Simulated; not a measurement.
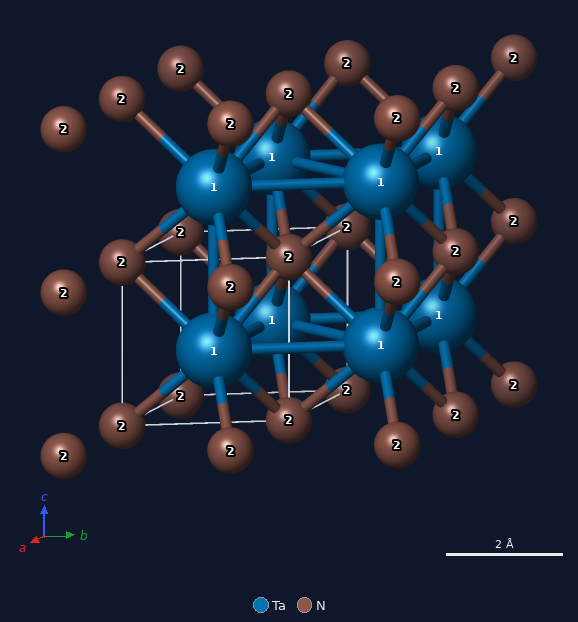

**Figure 1.** The input geometry (ball-and-stick view of the cell of the calculation, repeated 2 × 2 × 2, seen slightly off an axis; atoms are numbered from 1 in the order of the input). An atom can appear more than once, as a periodic image. Near neighbours in the periodic cell (some may lie outside the picture): Ta has 6 N at 2.23 Å and 8 Ta at 2.89 to 2.94 Å; N has 6 Ta at 2.23 Å.

TaN: single-point calculation (part 1 of 2)

The run: single-point calculation of TaN (2 atoms in the cell). Method and program: DFT, PBE, dispersion d4, plane waves, PAW, Ueff = 8 eV on Ta d, spin-polarised.

The structure derives from an entry of the Crystallography Open Database. Figures and captions count atoms from 1; the log counts them from 0 in places.

**The input**
```yaml
crystal:
  lattice:
    - [2.936126982756, 0.0, 0.0]
    - [-1.468063491378, 2.542760555804, 0.0]
    - [0.0, 0.0, 2.886683818974]
  atoms:
    - { symbol: Ta, position: [0.3333333333333, 0.6666666666667, 0.5], spin: 2.0 }
    - { symbol: "N", position: [0.0, -2.775557561563e-17, 0.0] }
basis:
  ecutwfc: 420
  ecutrho_ratio: 4
kpoints:
  mp_grid: { grid: [10, 10, 8] }
hamiltonian:
  xc: pbe
  dispersion: d4
  hubbard: { sites: [{ species: Ta, l: d, u_eff: 8.0 }], double_counting: fll }
scf:
  occupations: { method: gaussian, width: 0.3 }
output:
  forces: true
  stress: true
magnetization:
  spin_polarized: true
```

Launched with:
```bash
dft run input.yaml --threads 4 --pin off --max-ram 8192MiB --backend cpu --events-out ev --progress --plain --runs-dir out
```

**Output**
```
Ta: projections on atomic orbitals take those of the free atom [Kr 4d10 4f14] 5s2 5p6 5d3 6s2, of charge +0.00 (hamiltonian.pseudopotentials.projection_atoms); the dataset's partial waves leave at most 6.0e-5 of an orbital's norm unspanned inside its sphere
N: projections on atomic orbitals take those of the free atom [He] 2s2 2p3, of charge +0.00 (hamiltonian.pseudopotentials.projection_atoms); the dataset's partial waves leave at most 9.3e-9 of an orbital's norm unspanned inside its sphere
Engine: dft, aarch64-unknown-linux-gnu
Pseudopotentials: kind: paw
Pseudopotential: Ta, paw, valence charge 13, recommended cutoff 420 eV (normal), Ta.paw
Pseudopotential: N, paw, valence charge 5, recommended cutoff 420 eV (normal), N.paw
Functional definition: PBE
  parameter kappa = 0.804
  parameter beta = 0.06672455060314922
  exchange = pbe_x(kappa = kappa, mu = beta*pi^2/3)
  correlation = pbe_c(beta = beta)
Crystal: 2 atoms, lattice volume = 21.552 Å³
Basis set: ecut = 420 eV, 405 PW (Γ), exchange–correlation on 40×40×40 points (8 copies of the dense FFT grid, shifted against one another)
Bands: 14, of which v1, the nominal top of the filled ones, is band 9 counted from 1 (8 counted from 0)
Symmetry: 12 space group operations
Space group: P-6m2 (ITA 187), of the structure as read, at distance tolerance 2.8e-5 Å
Magnetic group: BNS 187.209 (UNI 1439), of the structure as read, at distance tolerance 2.8e-5 Å
k-points: 70 of 800 (time reversal used)
Non-local potential: Ta, projectors of the file, l = 0: 3, l = 1: 2, l = 2: 2, l = 3: 1
Non-local potential: N, projectors of the file, l = 0: 2, l = 1: 2, l = 2: 1
PAW form: soft (Blöchl's): semilocal exchange-correlation on the pseudo side does not see the compensation charge
PAW one-centre angular grid: Ta, 590 points (default); XC on 64 Gauss nodes
PAW one-centre angular grid: N, 110 points (default); XC on 64 Gauss nodes
Initial density: superposition of atomic densities (chi_scale 0.1, normalization cell, long waves kept (reshape's long-wave potential 0.00 eV rms))
Starting moments: Σ|m| = 2 μB on 1 of 2 sites
Initial wavefunctions: pseudopotential atomic-orbital guess
Functional: x = pbe(κ = 0.804, μ = 0.2195149727645171), c = pbe(β = 0.06672455060314922)
SCF iter   1: F=—  HF=-10308.690609 eV  |F-HF|=—  |Δ(HF+E_count)|=         —  Δρ=7.74e-2 (↑6.84e-2 ↓7.74e-2)  dr2=1.17e0  dr2_m=7.97e-1  M=0.894 μB ∫|m|=1.309 μB  β_m=0.30  ethr=3.10e-3  ⟨swp⟩=5.2  Hψ=9143  notcnv=0
preconditioner: auto → none  [metal: Δε(μ)=0.018 eV  Ē_g=12.731 eV  σ=0.300 eV  W_gap=0.03  n_scr=8 (ndim 8)  ℏωp=25.3 eV  f_vac=0.000  D(μ)=1.20/eV (n_scr^D=8)  sad-step TF]
SCF iter   2: F=—  HF=-10308.966017 eV  |F-HF|=—  |Δ(HF+E_count)|=   2.75e-1  Δρ=5.52e-2 (↑5.24e-2 ↓5.52e-2)  dr2=3.55e-1  dr2_m=4.73e-1  M=0.676 μB ∫|m|=1.127 μB  β_m=0.30  ethr=3.10e-3  ⟨swp⟩=1.8  Hψ=3220  notcnv=0  defer=21
SCF iter   3: F=—  HF=-10309.263511 eV  |F-HF|=—  |Δ(HF+E_count)|=   2.97e-1  Δρ=3.99e-2 (↑3.97e-2 ↓3.99e-2)  dr2=4.44e-2  dr2_m=2.88e-1  M=0.489 μB ∫|m|=0.958 μB  β_m=0.30  ethr=1.97e-3  ⟨swp⟩=2.1  Hψ=2744  notcnv=0  defer=26
SCF iter   4: F=—  HF=-10309.525982 eV  |F-HF|=—  |Δ(HF+E_count)|=   2.62e-1  Δρ=3.04e-2 (↑3.03e-2 ↓3.04e-2)  dr2=3.24e-3  dr2_m=1.80e-1  M=0.351 μB ∫|m|=0.799 μB  β_m=0.30  ethr=2.47e-4  ⟨swp⟩=1.3  Hψ=2931  notcnv=0  defer=59
SCF iter   5: F=—  HF=-10309.715590 eV  |F-HF|=—  |Δ(HF+E_count)|=   1.90e-1  Δρ=2.40e-2 (↑2.40e-2 ↓2.40e-2)  dr2=1.66e-3  dr2_m=1.13e-1  M=0.255 μB ∫|m|=0.670 μB  β_m=0.30  ethr=1.80e-5  ⟨swp⟩=2.3  Hψ=2671  notcnv=0  defer=61
SCF iter   6: F=—  HF=-10309.850853 eV  |F-HF|=—  |Δ(HF+E_count)|=   1.35e-1  Δρ=1.92e-2 (↑1.92e-2 ↓1.89e-2)  dr2=6.99e-4  dr2_m=7.18e-2  M=0.191 μB ∫|m|=0.565 μB  β_m=0.30  ethr=9.21e-6  ⟨swp⟩=2.4  Hψ=3468  notcnv=0  defer=67
SCF iter   7: F=—  HF=-10309.945960 eV  |F-HF|=—  |Δ(HF+E_count)|=   9.51e-2  Δρ=1.56e-2 (↑1.54e-2 ↓1.56e-2)  dr2=7.99e-4  dr2_m=4.73e-2  M=0.141 μB ∫|m|=0.477 μB  β_m=0.30  ethr=3.88e-6  ⟨swp⟩=2.3  Hψ=2848  notcnv=0  defer=71
SCF iter   8: F=—  HF=-10310.013804 eV  |F-HF|=—  |Δ(HF+E_count)|=   6.78e-2  Δρ=1.29e-2 (↑1.28e-2 ↓1.29e-2)  dr2=2.52e-4  dr2_m=3.23e-2  M=0.103 μB ∫|m|=0.401 μB  β_m=0.30  ethr=3.88e-6  ⟨swp⟩=2.0  Hψ=2888  notcnv=0  defer=70
Mixer restart at iter 8: flushing history
spin-set hold released at iteration 8 (site moments contracting): the magnetisation degrees of freedom join the quasi-Newton model from the next iteration; the mixer history was flushed
SCF iter   9: F=—  HF=-10310.062299 eV  |F-HF|=—  |Δ(HF+E_count)|=   4.85e-2  Δρ=1.08e-2 (↑1.08e-2 ↓1.07e-2)  dr2=3.50e-4  dr2_m=2.27e-2  M=0.077 μB ∫|m|=0.340 μB  β_m=0.46  ethr=1.40e-6  ⟨swp⟩=3.2  Hψ=3569  notcnv=0  defer=70
SCF iter  10: F=—  HF=-10310.162533 eV  |F-HF|=—  |Δ(HF+E_count)|=   1.00e-1  Δρ=5.37e-3 (↑4.00e-3 ↓5.37e-3)  dr2=7.74e-4  dr2_m=4.23e-3  M=0.019 μB ∫|m|=0.151 μB  β_m=0.77  ethr=1.40e-6  ⟨swp⟩=3.2  Hψ=4008  notcnv=0  defer=71
SCF iter  11: F=—  HF=-10310.179271 eV  |F-HF|=—  |Δ(HF+E_count)|=   1.67e-2  Δρ=4.49e-3 (↑4.49e-3 ↓1.92e-3)  dr2=9.62e-3  dr2_m=3.80e-4  M=0.005 μB ∫|m|=0.063 μB  β_m=0.61  ethr=1.40e-6  ⟨swp⟩=2.8  Hψ=4356  notcnv=0  defer=64
SCF iter  12: F=—  HF=-10310.177575 eV  |F-HF|=—  |Δ(HF+E_count)|=   1.70e-3  Δρ=1.11e-3 (↑6.66e-4 ↓1.11e-3)  dr2=1.10e-4  dr2_m=1.39e-4  M=0.005 μB ∫|m|=0.051 μB  β_m=0.70  ethr=1.40e-6  ⟨swp⟩=2.9  Hψ=3726  notcnv=0  defer=64
SCF iter  13: F=—  HF=-10310.178440 eV  |F-HF|=—  |Δ(HF+E_count)|=   8.65e-4  Δρ=3.70e-4 (↑3.60e-4 ↓3.70e-4)  dr2=4.81e-6  dr2_m=2.52e-5  M=0.002 μB ∫|m|=0.029 μB  β_m=0.85  ethr=6.08e-7  ⟨swp⟩=2.6  Hψ=3278  notcnv=0  defer=62
SCF iter  14: F=—  HF=-10310.178967 eV  |F-HF|=—  |Δ(HF+E_count)|=   5.27e-4  Δρ=2.58e-4 (↑2.22e-4 ↓2.58e-4)  dr2=1.79e-5  dr2_m=8.06e-6  M=0.001 μB ∫|m|=0.014 μB  β_m=0.87  ethr=2.67e-8  ⟨swp⟩=3.2  Hψ=3751  notcnv=0  defer=61
SCF iter  15: F=—  HF=-10310.179083 eV  |F-HF|=—  |Δ(HF+E_count)|=   1.16e-4  Δρ=1.27e-4 (↑7.93e-5 ↓1.27e-4)  dr2=2.05e-6  dr2_m=1.71e-6  M=0.001 μB ∫|m|=0.005 μB  β_m=0.93  ethr=2.67e-8  ⟨swp⟩=2.8  Hψ=3435  notcnv=0  defer=60
SCF iter  16: F=—  HF=-10310.179106 eV  |F-HF|=—  |Δ(HF+E_count)|=   2.23e-5  Δρ=2.93e-5 (↑2.58e-5 ↓2.93e-5)  dr2=2.15e-7  dr2_m=7.60e-8  M=-0.000 μB ∫|m|=0.000 μB  β_m=0.97  ethr=1.14e-8  ⟨swp⟩=2.6  Hψ=3301  notcnv=0  defer=60
iter 17 did not close the SCF: its close was put off for a magnetic moment that had not settled (scf_convergence_deferred on its scf_iter line)
SCF iter  17: F=-10310.179106 eV  HF=-10310.179106 eV  |F-HF|=2.33e-8  |Δ(HF+E_count)|=   5.69e-7  Δρ=8.78e-6 (↑8.43e-6 ↓8.78e-6)  dr2=4.03e-8  dr2_m=5.57e-9  M=0.000 μB ∫|m|=0.000 μB  β_m=0.98  ethr=5.56e-10  ⟨swp⟩=4.1  Hψ=5767  notcnv=0
iter 18 did not close the SCF: its close was put off for a magnetic moment that had not settled (scf_convergence_deferred on its scf_iter line)
SCF iter  18: F=-10310.179106 eV  HF=-10310.179106 eV  |F-HF|=1.42e-9  |Δ(HF+E_count)|=   6.82e-8  Δρ=2.96e-6 (↑2.96e-6 ↓2.20e-6)  dr2=2.74e-9  dr2_m=6.67e-10  M=0.000 μB ∫|m|=0.000 μB  β_m=0.99  ethr=2.24e-10  ⟨swp⟩=1.8  Hψ=6403  notcnv=0
iter 19 did not close the SCF: its close was put off for a magnetic moment that had not settled (scf_convergence_deferred on its scf_iter line)
SCF iter  19: F=-10310.179106 eV  HF=-10310.179106 eV  |F-HF|=1.66e-10  |Δ(HF+E_count)|=   5.51e-9  Δρ=8.29e-7 (↑5.17e-7 ↓8.29e-7)  dr2=1.93e-10  dr2_m=4.94e-11  M=0.000 μB ∫|m|=0.000 μB  β_m=1.00  ethr=1.52e-11  ⟨swp⟩=1.3  Hψ=6029  notcnv=0
SCF iter  20: F=-10310.179106 eV  HF=-10310.179106 eV  |F-HF|=1.09e-11  |Δ(HF+E_count)|=  4.26e-10  Δρ=1.44e-7 (↑1.44e-7 ↓1.18e-7)  dr2=4.15e-12  dr2_m=2.40e-12  M=0.000 μB ∫|m|=0.000 μB  ethr=1.07e-12  ⟨swp⟩=1.0  Hψ=5629  notcnv=0
SCF 1 converged in 20 iterations: F = -10310.179106 eV  dr2 = 4.15e-12
  greatest PAW one-centre occupation: 0.999 electrons in one spin orbital (limit 2), on the Ta atom at site 0 (counted from 0), in its partial waves of l = 0
Symmetry: 4 space group operations
k-points: 155 of 800 (time reversal used)
Initial density: read from a saved state, or passed on in memory by an earlier SCF of this step, an earlier step, the calling program or the single point that the run made first
Starting moments: Σ|m| = 2 μB on 1 of 2 sites; this step starts from the density that it was given
Initial wavefunctions: those read from a saved state, or passed on in memory by an earlier step or the calling program
iter 1 solved again at ethr=1.00e-12 eV; its pass at ethr=5.56e-6 eV (dr2=4.13e-12 eV) is discarded
```

The run behind this (2 atoms in its input) took 21 s of wall time on 4 threads of Arm Neoverse V2, with a peak memory of 0.58 GiB. The host was shared, and the program was a development build.
